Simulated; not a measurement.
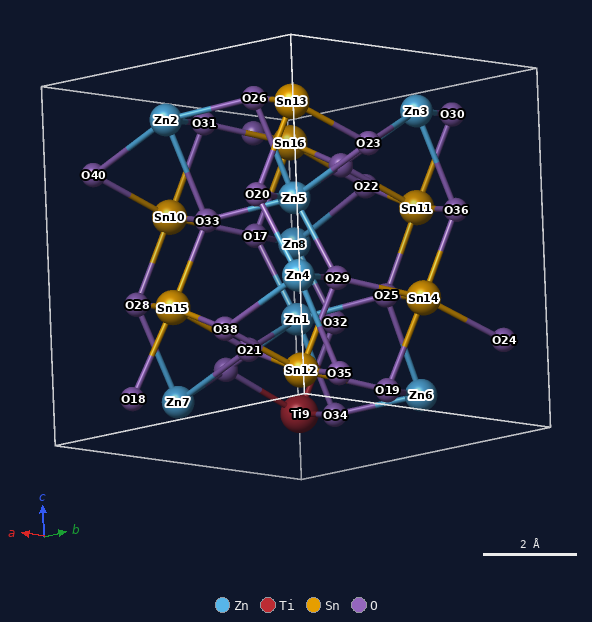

Figure 1. The input geometry (ball-and-stick view of the cell of the calculation, seen at an oblique angle; atoms are numbered from 1 in the order of the input). An atom can appear more than once, as a periodic image.

**Geometry relaxation, with input and output: TiZn₈Sn₇O₂₄ (charge −1) (part 1 of 3)**

- system: TiZn₈Sn₇O₂₄ (defect cell, 40 atoms in the cell, total charge −1)
- method: DFT PBE, scalar-relativistic, plane waves, PAW, spin-polarised

The structure derives from a Materials Project entry. It belongs to a series of runs on one base structure; here: Ti on a Sn site (c), charge -1, atoms relaxed at the host's cell, started again with a moment of 3 μB. Figures and captions count atoms from 1; the log counts them from 0 in places.

Input:
```yaml
crystal:
  lattice:
    - [5.3716179649, -3.101305078, 4.7593783821]
    - [0.0, 6.202610156, 4.7593783821]
    - [-5.3716179649, -3.101305078, 4.7593783821]
  atoms:
    - { symbol: Zn, position: [0.3617312705, 0.3605286823, 0.3598046663] }
    - { symbol: Zn, position: [0.8676478413, 0.3614119584, 0.8670203113] }
    - { symbol: Zn, position: [0.3626133047, 0.8677710819, 0.8657455459] }
    - { symbol: Zn, position: [0.8689351842, 0.866436209, 0.3606781952] }
    - { symbol: Zn, position: [0.6346570048, 0.6334809226, 0.6327642951] }
    - { symbol: Zn, position: [0.1393094225, 0.6250121512, 0.1308375284] }
    - { symbol: Zn, position: [0.6262205117, 0.1315873937, 0.1373916181] }
    - { symbol: Zn, position: [0.132753494, 0.1381288223, 0.6242882281] }
    - { symbol: Ti, position: [0.1492628435, 0.1480728749, 0.1473615821], spin: 3.0 }
    - { symbol: Sn, position: [0.6505081299, 0.1499093928, 0.6473210955] }
    - { symbol: Sn, position: [0.151098329, 0.6480603305, 0.6486139915] }
    - { symbol: Sn, position: [0.6492354986, 0.6493293578, 0.1491735402] }
    - { symbol: Sn, position: [0.8515104614, 0.8503556231, 0.8495998754] }
    - { symbol: Sn, position: [0.3492885568, 0.8549200898, 0.3487568221] }
    - { symbol: Sn, position: [0.8560990796, 0.3494753477, 0.3473633778] }
    - { symbol: Sn, position: [0.3506611674, 0.3481050868, 0.854176091] }
    - { symbol: O, position: [0.4030334305, 0.2463845094, 0.605308436] }
    - { symbol: O, position: [0.9280919421, 0.2449729964, 0.10115832] }
    - { symbol: O, position: [0.4028667699, 0.7492032055, 0.101945441] }
    - { symbol: O, position: [0.9062391684, 0.7493011223, 0.5999346012] }
    - { symbol: O, position: [0.6072181664, 0.4018674274, 0.2456446067] }
    - { symbol: O, position: [0.1038438902, 0.4016981928, 0.7484530482] }
    - { symbol: O, position: [0.6018343474, 0.9050364202, 0.7485488058] }
    - { symbol: O, position: [0.1030580081, 0.9269726237, 0.2442009182] }
    - { symbol: O, position: [0.2475679643, 0.6060546144, 0.4011409001] }
    - { symbol: O, position: [0.7504729889, 0.6006712315, 0.9043090091] }
    - { symbol: O, position: [0.2461318798, 0.1019082215, 0.9261897785] }
    - { symbol: O, position: [0.7503672756, 0.102649901, 0.4009775593] }
    - { symbol: O, position: [0.5946014208, 0.7518052133, 0.396278109] }
    - { symbol: O, position: [0.0969418886, 0.7499751956, 0.8982290184] }
    - { symbol: O, position: [0.5980627046, 0.2493250215, 0.8990050712] }
    - { symbol: O, position: [0.1011715101, 0.2545207314, 0.391463168] }
    - { symbol: O, position: [0.7529903726, 0.3969929861, 0.5926830924] }
    - { symbol: O, position: [0.2556935569, 0.3922044923, 0.0992518689] }
    - { symbol: O, position: [0.7511235147, 0.8989531341, 0.0950371164] }
    - { symbol: O, position: [0.250488985, 0.8997404533, 0.5961479159] }
    - { symbol: O, position: [0.3981873957, 0.5934413166, 0.7510980033] }
    - { symbol: O, position: [0.9009188798, 0.5969093948, 0.2486021833] }
    - { symbol: O, position: [0.3933854606, 0.0999934813, 0.2537783633] }
    - { symbol: O, position: [0.9001342635, 0.0957953656, 0.7492309574] }
  host:
    lattice:
      - [2.6858089824, 1.550652539, 4.7593783821]
      - [-2.6858089824, 1.550652539, 4.7593783821]
      - [0.0, -3.101305078, 4.7593783821]
    atoms:
      - { symbol: Zn, position: [0.3663585566, 0.3663585566, 0.3663585566] }
      - { symbol: Zn, position: [0.6336414434, 0.6336414434, 0.6336414434] }
      - { symbol: Sn, position: [0.1501688644, 0.1501688644, 0.1501688644] }
      - { symbol: Sn, position: [0.8498311356, 0.8498311356, 0.8498311356] }
      - { symbol: O, position: [0.0505505882, 0.4454694455, 0.7597792599] }
      - { symbol: O, position: [0.7597792599, 0.0505505882, 0.4454694455] }
      - { symbol: O, position: [0.4454694455, 0.7597792599, 0.0505505882] }
      - { symbol: O, position: [0.9494494118, 0.5545305545, 0.2402207401] }
      - { symbol: O, position: [0.5545305545, 0.2402207401, 0.9494494118] }
      - { symbol: O, position: [0.2402207401, 0.9494494118, 0.5545305545] }
total_charge: -1
basis:
  ecutwfc: 420
  xc_grid: 2
kpoints:
  mp_grid: { grid: [2, 2, 2], shift: [0.5, 0.5, 0.5] }
hamiltonian:
  xc: pbe
scf:
  occupations: { method: gaussian, width: 0.01 }
output:
  forces: true
  stress: false
  eigenvalues: true
  populations: true
  charged_corrections:
    defect_position: [0.15016886, 0.15016886, 0.15016886]
    epsilon: [[13.6391, 0.0, 0.0], [0.0, 13.6391, 0.0], [0.0, 0.0, 22.4611]]
  write_density: true
  write_potential: true
  elf: true
  volumetric_format: npy
magnetization:
  spin_polarized: true
relax:
  adjacent_minimum: "off"
  f_tol: 0.025
  max_steps: 45
```

Run on 4 threads of Arm Neoverse V1, 24 GiB of memory available, shared host.

Run as:
```bash
dft run input.yaml --threads 4 --pin off --max-ram 10240MiB --backend cpu --events-out ev --progress --plain --runs-dir out
```

Log:
```
Warning: where an SCF of this run starts from atoms to list the orders of its open shells, Ti (site 8, from 0) starts with 2.00 μB on its 3d shell, in the place of the 3.00 μB that the deck gives it: its open shells can hold no more by Hund's first rule. To start from spheres of the given moment, type scf.initial_density.shell_occupations: []
Engine: dft, aarch64-unknown-linux-gnu
Pseudopotentials: kind: paw
Pseudopotential: Zn, paw, valence charge 12, recommended cutoff 420 eV (normal), Zn.paw
Pseudopotential: Ti, paw, valence charge 12, recommended cutoff 420 eV (normal), Ti.paw
Pseudopotential: Sn, paw, valence charge 14, recommended cutoff 420 eV (normal), Sn.paw
Pseudopotential: O, paw, valence charge 6, recommended cutoff 420 eV (normal), O.paw
Functional definition: PBE
  parameter kappa = 0.804
  parameter beta = 0.06672455060314922
  exchange = pbe_x(kappa = kappa, mu = beta*pi^2/3)
  correlation = pbe_c(beta = beta)
Crystal: 40 atoms, lattice volume = 475.720 Å³
Basis set: ecut = 420 eV, 9237 PW (Γ), exchange–correlation on 108×108×108 points (8 copies of the dense FFT grid, shifted against one another)
Bands: 217, of which v1, the nominal top of the filled ones, is band 176 counted from 1 (175 counted from 0)
Symmetry: 1 space group operations
Space group: P1 (ITA 1), of the structure as read, at distance tolerance 7.8e-5 Å
Magnetic group: BNS 1.1 (UNI 1), of the structure as read, at distance tolerance 7.8e-5 Å
k-points: 4 of 8 (time reversal used)
Non-local potential: Zn, projectors of the file, l = 0: 2, l = 1: 2, l = 2: 3, l = 3: 1
Non-local potential: Ti, projectors of the file, l = 0: 3, l = 1: 2, l = 2: 3, l = 3: 1
Non-local potential: Sn, projectors of the file, l = 0: 2, l = 1: 2, l = 2: 2, l = 3: 2
Non-local potential: O, projectors of the file, l = 0: 2, l = 1: 2, l = 2: 1
PAW form: soft (Blöchl's): semilocal exchange-correlation on the pseudo side does not see the compensation charge
PAW one-centre angular grid: Zn, 590 points (default); XC on 64 Gauss nodes
PAW one-centre angular grid: Ti, 590 points (default); XC on 64 Gauss nodes
PAW one-centre angular grid: Sn, 590 points (default); XC on 64 Gauss nodes
PAW one-centre angular grid: O, 110 points (default); XC on 64 Gauss nodes
Initial density: superposition of atomic densities (chi_scale 0.1, normalization cell, long waves kept (reshape's long-wave potential 0.04 eV rms))
Starting moments: Σ|m| = 3 μB on 1 of 40 sites
Initial wavefunctions: pseudopotential atomic-orbital guess
Functional: x = pbe(κ = 0.804, μ = 0.2195149727645171), c = pbe(β = 0.06672455060314922)
SCF iter   1: F=—  HF=-84837.994552 eV  |F-HF|=—  |Δ(HF+E_count)|=         —  Δρ=4.50e-2 (↑4.15e-2 ↓4.50e-2)  dr2=2.40e1  dr2_m=3.69e-1  M=1.000 μB ∫|m|=1.493 μB  β_m=0.30  ethr=3.10e-3  ⟨swp⟩=6.0  Hψ=7306  notcnv=0  defer=3
Mixer restart at iter 1: flushing history
preconditioner: auto → Resta (q_TF=auto, 2.593 Å⁻¹)  ε∞=4.7  [insulator: Δε(μ)=0.039 eV  Ē_g=16.368 eV  σ=0.010 eV  W_gap=0.99  n_scr=152 (ndim 8)  ℏωp=31.5 eV  f_vac=0.000  D(μ)=1.02/eV (n_scr^D=0)  ε∞_Penn≈4.7]
spin=Collinear: Resta preconditioning applied to the charge; magnetization (m = ρ↑ − ρ↓) channel mixes plain (no charge-response kernel on spin).
SCF iter   2: F=—  HF=-84834.284195 eV  |F-HF|=—  |Δ(HF+E_count)|=    3.71e0  Δρ=2.83e-2 (↑2.68e-2 ↓2.83e-2)  dr2=8.27e0  dr2_m=4.54e-1  M=0.500 μB ∫|m|=1.168 μB  β_m=0.49  ethr=3.10e-3  ⟨swp⟩=2.0  Hψ=2880  notcnv=0  defer=296
SCF iter   3: F=—  HF=-84832.950890 eV  |F-HF|=—  |Δ(HF+E_count)|=    1.33e0  Δρ=1.09e-2 (↑1.09e-2 ↓1.06e-2)  dr2=9.67e-1  dr2_m=1.55e-1  M=0.500 μB ∫|m|=0.956 μB  β_m=0.57  ethr=2.36e-3  ⟨swp⟩=2.0  Hψ=2050  notcnv=0  defer=281
SCF iter   4: F=—  HF=-84833.058964 eV  |F-HF|=—  |Δ(HF+E_count)|=   1.08e-1  Δρ=3.55e-3 (↑3.55e-3 ↓3.46e-3)  dr2=8.05e-2  dr2_m=2.90e-2  M=0.500 μB ∫|m|=0.728 μB  β_m=0.69  ethr=2.76e-4  ⟨swp⟩=2.0  Hψ=3216  notcnv=0  defer=281
SCF iter   5: F=—  HF=-84833.150605 eV  |F-HF|=—  |Δ(HF+E_count)|=         —  Δρ=2.47e-3 (↑2.47e-3 ↓2.06e-3)  dr2=2.36e-2  dr2_m=1.55e-2  M=0.498 μB ∫|m|=0.565 μB  β_m=0.69  ethr=2.29e-5  ⟨swp⟩=3.8  Hψ=2951  notcnv=0  defer=256
Mixer restart at iter 5: flushing history
SCF iter   6: F=—  HF=-84833.154573 eV  |F-HF|=—  |Δ(HF+E_count)|=   3.97e-3  Δρ=1.21e-3 (↑1.01e-3 ↓1.21e-3)  dr2=9.86e-3  dr2_m=2.92e-3  M=0.499 μB ∫|m|=0.541 μB  β_m=0.77  ethr=6.73e-6  ⟨swp⟩=2.5  Hψ=3228  notcnv=0  defer=256
SCF iter   7: F=—  HF=-84833.156674 eV  |F-HF|=—  |Δ(HF+E_count)|=   2.10e-3  Δρ=7.71e-4 (↑7.71e-4 ↓6.30e-4)  dr2=6.25e-3  dr2_m=4.76e-4  M=0.499 μB ∫|m|=0.530 μB  β_m=0.73  ethr=2.81e-6  ⟨swp⟩=2.0  Hψ=3045  notcnv=0  defer=256
SCF iter   8: F=—  HF=-84833.156287 eV  |F-HF|=—  |Δ(HF+E_count)|=   3.86e-4  Δρ=1.89e-4 (↑1.28e-4 ↓1.89e-4)  dr2=4.06e-4  dr2_m=2.19e-5  M=0.500 μB ∫|m|=0.527 μB  β_m=0.73  ethr=1.78e-6  ⟨swp⟩=2.0  Hψ=2729  notcnv=0  defer=256
SCF iter   9: F=—  HF=-84833.156404 eV  |F-HF|=—  |Δ(HF+E_count)|=   1.16e-4  Δρ=7.72e-5 (↑7.72e-5 ↓6.82e-5)  dr2=1.03e-4  dr2_m=2.96e-6  M=0.500 μB ∫|m|=0.526 μB  β_m=0.76  ethr=1.16e-7  ⟨swp⟩=2.0  Hψ=2694  notcnv=0  defer=256
SCF iter  10: F=—  HF=-84833.156443 eV  |F-HF|=—  |Δ(HF+E_count)|=   3.92e-5  Δρ=2.43e-5 (↑2.43e-5 ↓2.16e-5)  dr2=1.18e-5  dr2_m=1.48e-7  M=0.500 μB ∫|m|=0.526 μB  β_m=0.77  ethr=2.94e-8  ⟨swp⟩=2.0  Hψ=3141  notcnv=0  defer=256
SCF iter  11: F=—  HF=-84833.156449 eV  |F-HF|=—  |Δ(HF+E_count)|=   6.32e-6  Δρ=1.49e-5 (↑1.49e-5 ↓1.27e-5)  dr2=3.56e-6  dr2_m=7.26e-8  M=0.500 μB ∫|m|=0.526 μB  β_m=0.73  ethr=3.36e-9  ⟨swp⟩=15.8  Hψ=16176  notcnv=0
SCF iter  12: F=-84833.156449 eV  HF=-84833.156449 eV  |F-HF|=4.81e-8  |Δ(HF+E_count)|=   1.71e-7  Δρ=7.17e-6 (↑4.94e-6 ↓7.17e-6)  dr2=6.41e-7  dr2_m=3.69e-8  M=0.500 μB ∫|m|=0.526 μB  ethr=1.02e-9  ⟨swp⟩=10.0  Hψ=12495  notcnv=0
SCF 1 converged in 12 iterations: F = -84833.156449 eV  dr2 = 6.41e-7
  greatest PAW one-centre occupation: 0.999 electrons in one spin orbital (limit 2), on the Ti atom at site 8 (counted from 0), in its partial waves of l = 0
relax step   1: F+E_penalty+E_count = -84833.15644940 eV  Δ(F+E_penalty+E_count) = +0.000e0 eV  max|allowed force component| = 1.442e-2 eV/Å  Δτ_max = 0.0000 Å  (12 SCF iters, dr2 threshold 1.56e-5 eV, accepted)
Initial density: handed on by an earlier stage of this run
Starting moments: Σ|m| = 3 μB on 1 of 40 sites; this step starts from the density that it was given
Initial wavefunctions: those handed on with the density
iter 1 solved again at ethr=1.45e-10 eV; its pass at ethr=3.10e-3 eV (dr2=5.08e-7 eV) is discarded
SCF iter   1: F=—  HF=-84833.156449 eV  |F-HF|=—  |Δ(HF+E_count)|=         —  Δρ=6.73e-6 (↑5.03e-6 ↓6.73e-6)  dr2=5.10e-7  dr2_m=4.33e-8  M=0.500 μB ∫|m|=0.526 μB  β_m=0.65  ethr=1.45e-10  ⟨swp⟩=1.0  Hψ=4064  notcnv=0
preconditioner: auto → Resta (q_TF=auto, 2.593 Å⁻¹)  ε∞=5.1  [insulator: Δε(μ)=0.027 eV  Ē_g=15.657 eV  σ=0.010 eV  W_gap=0.66  n_scr=152 (ndim 8)  ℏωp=31.5 eV  f_vac=0.019  D(μ)=38.70/eV (n_scr^D=454)  ε∞_Penn≈5.1]
spin=Collinear: Resta preconditioning applied to the charge; magnetization (m = ρ↑ − ρ↓) channel mixes plain (no charge-response kernel on spin).
SCF iter   2: F=—  HF=-84833.156450 eV  |F-HF|=—  |Δ(HF+E_count)|=   1.82e-7  Δρ=3.71e-6 (↑3.71e-6 ↓3.14e-6)  dr2=2.00e-7  dr2_m=1.33e-8  M=0.500 μB ∫|m|=0.526 μB  β_m=0.52  ethr=1.45e-10  ⟨swp⟩=2.0  Hψ=2667  notcnv=0
iter 3 did not close the SCF: its close was put off for a magnetic moment that had not settled (scf_convergence_deferred on its scf_iter line)
SCF iter   3: F=-84833.156450 eV  HF=-84833.156450 eV  |F-HF|=3.67e-8  |Δ(HF+E_count)|=   5.47e-8  Δρ=2.48e-6 (↑2.48e-6 ↓1.96e-6)  dr2=9.63e-8  dr2_m=5.45e-9  M=0.500 μB ∫|m|=0.526 μB  β_m=0.62  ethr=2.85e-11  ⟨swp⟩=6.0  Hψ=10207  notcnv=0
SCF iter   4: F=-84833.156450 eV  HF=-84833.156450 eV  |F-HF|=3.13e-8  |Δ(HF+E_count)|=   7.45e-8  Δρ=1.08e-6 (↑1.08e-6 ↓1.04e-6)  dr2=4.25e-8  dr2_m=2.18e-11  M=0.500 μB ∫|m|=0.526 μB  ethr=2.74e-11  ⟨swp⟩=7.0  Hψ=10770  notcnv=0
SCF 2 converged in 4 iterations: F = -84833.156450 eV  dr2 = 4.25e-8
relax step   2: F+E_penalty+E_count = -84833.15644972 eV  Δ(F+E_penalty+E_count) = -3.231e-7 eV  max|allowed force component| = 1.442e-2 eV/Å  Δτ_max = 0.0000 Å  (4 SCF iters, accepted)
```

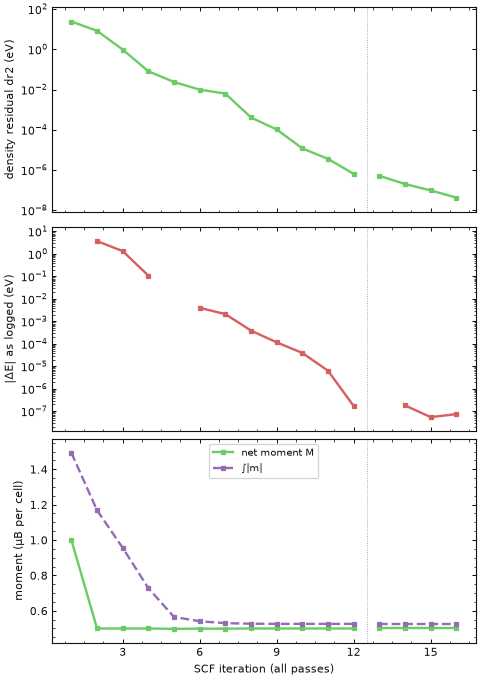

Figure 2. Convergence of the self-consistent field: density residual dr2, size of the energy change and magnetic moment against the SCF iteration. The dotted lines part the SCF passes of the relaxation: geometry steps, rejected trials and re-solves on a re-selected basis. The passes take 12 and 4 iterations. The net moment goes from 1.0 to 0.5 μB per cell.

```
SCF converged after 4 iterations
Magnetization: 0.4995 μB (175.7498 up, 175.2502 down)
Absolute magnetization: 0.5068 μB (∫|ρ↑−ρ↓|, with the PAW one-centre terms)
Spin contamination: 0.0000 ħ² per cell (⟨S²⟩ above its minimum at these occupations)
Per-site moments (μB) at R_I (Å): [(0.003137010737929129, 0.8682386337105129), (0.003182300059488346, 0.8463379272024363), (0.003183985065694411, 0.8463307980599498), (0.00318336758870676, 0.8463965696957609), (0.0036040806275724176, 0.8466803328201588), (0.002672047828662104, 0.8293038268479879), (0.0026733529755147752, 0.8293894474901953), (0.002673169516220095, 0.8293617515952892), (0.014097700286122557, 0.781002574288513), (0.005932789427191504, 0.8554285209909606), (0.005929476405824709, 0.855414132053724), (0.005933355742868572, 0.8553894851965094), (0.00637204193969324, 0.8575876185537614), (0.004891468918599798, 0.8481497401712931), (0.004889697336546404, 0.8481257015209164), (0.004887533120319816, 0.8481479542333663), (0.009908772671473305, 0.8554285209909606), (0.0052066867438118995, 0.7812731278045724), (0.00951607766777695, 0.8463307980599498), (0.009833638597480102, 0.8516263241737697), (0.009905014511476075, 0.8553894851965094), (0.009511714344958929, 0.8463379272024363), (0.009833385009237541, 0.8515806976001761), (0.005200245408987862, 0.781002574288513), (0.009904629853970509, 0.855414132053724), (0.00983461523654979, 0.8516756985512207), (0.005201890061094184, 0.781214530480286), (0.009514433505053932, 0.8463965696957609), (0.009277865643521965, 0.8467248501981971), (0.010696016761515381, 0.8457792454173663), (0.009854099968700628, 0.8454560416630896), (0.009728999553491395, 0.8293617515952892), (0.00927682533355495, 0.8467559971906732), (0.009734302085514322, 0.8293038268479879), (0.010696139357866351, 0.8457627921484905), (0.009852169203923096, 0.8454510603782138), (0.009277263626985317, 0.8466803328201588), (0.009856164695872464, 0.8454780963561737), (0.009729877430996925, 0.8293894474901953), (0.010696979784368002, 0.8457616574741547)]
Free energy (F): -84833.156450 eV
Harris-Foulkes:  -84833.156450 eV  (|F-HF|=3.13e-8)
Internal energy: -84833.154515 eV  (E = F + TS)
E sigma→0 (E₀):  -84833.155482 eV
Entropy (-TS):   -0.001935 eV (-0.048 meV/atom)
Fermi energy:    10.954795 eV
```

Cost: the PBE relaxation behind this (40 atoms in its input) took 2.7 min of wall time on 4 threads of Arm Neoverse V1. The machine was shared, and the program was a development build.
